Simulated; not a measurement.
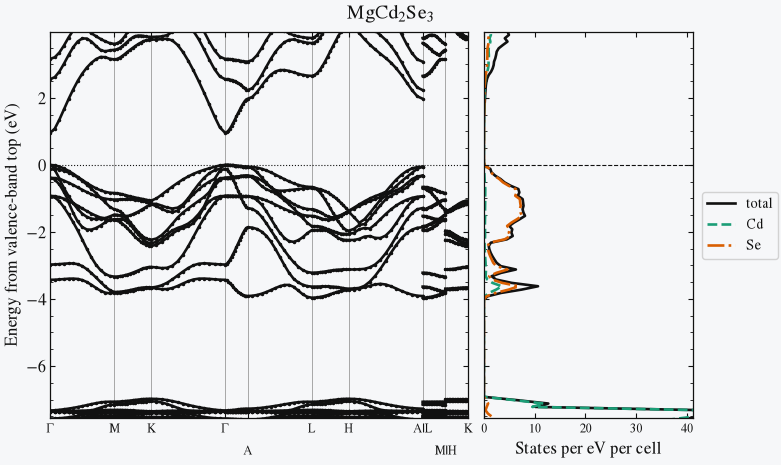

Band structure and density of states. Energies are counted from the top of the valence band. The partial curves are projected on Löwdin-orthogonalised atomic shells.

**Which Bravais lattice do the labels of the path belong to?**

A hexagonal (primitive) lattice: the path Γ–M–K–Γ–A–L–H–A|L–M|H–K runs through the special points of its Brillouin zone.

Input of the run:

```
crystal:
  lattice:
    - [4.3383526001, 0.0, 0.0]
    - [-2.1691763001, 3.7571235623, 0.0]
    - [0.0, 0.0, 10.5960217412]
  atoms:
    - { symbol: Mg, position: [0.6666666667, 0.3333333333, 0.3310076901] }
    - { symbol: Cd, position: [0.0, 0.0, 0.0044774552] }
    - { symbol: Cd, position: [0.3333333333, 0.6666666667, 0.6639378569] }
    - { symbol: Se, position: [0.3333333333, 0.6666666667, 0.9166194465] }
    - { symbol: Se, position: [0.6666666667, 0.3333333333, 0.5762019294] }
    - { symbol: Se, position: [0.0, 0.0, 0.2577556218] }
basis:
  ecutwfc: 420
kpoints:
  mp_grid: { grid: [6, 6, 4] }
  band_path:
    path:
      - [[0.0, 0.0, 0.0], [0.5, 0.0, 0.0], [0.33333333, 0.33333333, 0.0], [0.0, 0.0, 0.0], [0.0, 0.0, 0.5], [0.5, 0.0, 0.5], [0.33333333, 0.33333333, 0.5], [0.0, 0.0, 0.5]]
      - [[0.5, 0.0, 0.5], [0.5, 0.0, 0.0]]
      - [[0.33333333, 0.33333333, 0.5], [0.33333333, 0.33333333, 0.0]]
    npoints: 14
hamiltonian:
  xc: pbe
scf:
  occupations: { method: gaussian, width: 0.02 }
  n_extra_bands: 15
output:
  forces: true
  stress: true
  eigenvalues: true
  populations: true
  dos: { projected: true, de: 0.02, nscf_kmesh: { grid: [9, 9, 6] } }
  bader: true
  write_density: true
  write_potential: true
  elf: true
  volumetric_format: npy
```

Run as:
```bash
dft run input.yaml --threads 1 --pin off --max-ram 2560MiB --backend cpu --events-out ev --progress --plain --runs-dir out
```

**Metal, semiconductor or insulator, and what is the gap?**

The bands leave a gap. The gap along this path is 0.96 eV and direct: both edges lie at Γ.

The structure is an invented one, so it need not be a known or stable phase.

Timing: the PBE single point behind this (6 atoms in its input) took 2.8 min (wall time) on one thread of AMD EPYC 7R43 (Zen 3), with a peak memory of 1 GiB. The host was shared with other jobs. The program was a development build.
